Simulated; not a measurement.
# Electron bands of WS₂

Tungstenite (WS₂) in the trigonal space group R3m, a = 3.158 Å and c = 18.490 Å. These bands were taken from an LDA calculation by the program (a plane-wave cutoff of 420 eV and 8 × 8 × 8 k-points). Dots are the computed points. Zero is the top of the valence band.

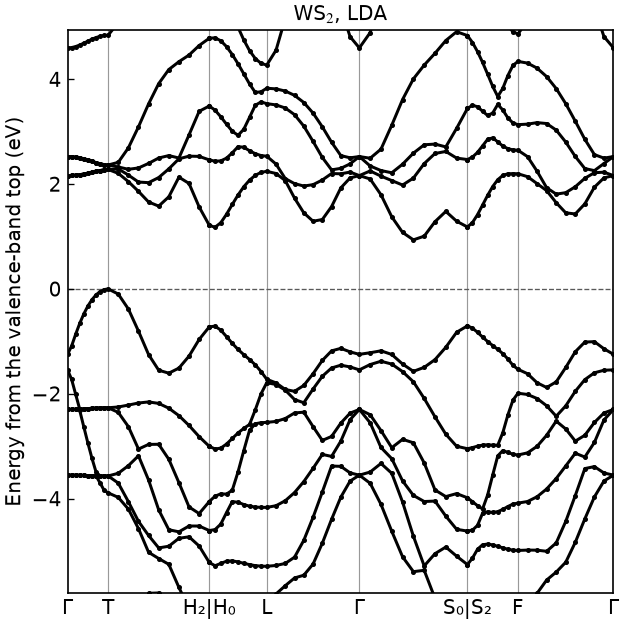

## Read from the plot

1. Where on the path is the highest filled state?
2. Where is the bottom of the conduction band?
3. Is the gap on this path direct, and how large is it?

## Answers

1. At T.
2. Between Γ and S₀ (about 50 % of the way from Γ).
3. Indirect, 0.94 eV; the smallest vertical gap is 1.89 eV.

LDA as a rule gives too small a gap, so the measured one is probably larger. The run leaves out spin–orbit coupling, which for W splits and shifts bands noticeably.

Run time: 5.7 s on 4 threads of Arm Neoverse V1, shared host (SCF and bands, LDA, WS2, 3 atoms, k-mesh 8×8×8, cutoff 420 eV).
